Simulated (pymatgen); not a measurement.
# Two forms of MnAu₄ told apart by their powder lines

MnAu₄ is shown here in two structures: tetragonal I4/m with a = 6.531 Å and c = 4.002 Å, and trigonal R3̄m with a = 2.999 Å and c = 34.170 Å; both cells were computed by DFT. Both patterns are computed, not measured: kinematic X-ray intensities for Fe Kα radiation (1.9373 Å) from 10° to 115°, with B factors of 0.2 to 0.4 Å² and neutral spherical atoms. Lines under 2 % of the strongest are left out.

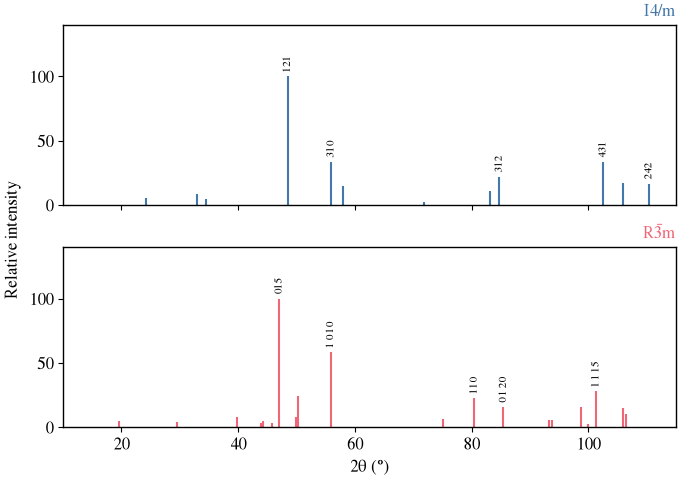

A line at 48.48° (100 %) points to I4/m: R3̄m has none within 0.6° of it. A line at 47.03° (100 %) points to R3̄m: I4/m has none within 0.6° of it. The I4/m form takes 17.1 Å³ an atom, the R3̄m form 17.7 Å³. The simulation doesn't tell which of the two is stable.

Measured cost of the runs behind these results (pymatgen, X-ray powder pattern, MnAu4): 2 runs, 1.9 to 2 s each, on 1 thread of Arm Neoverse N1, shared host.
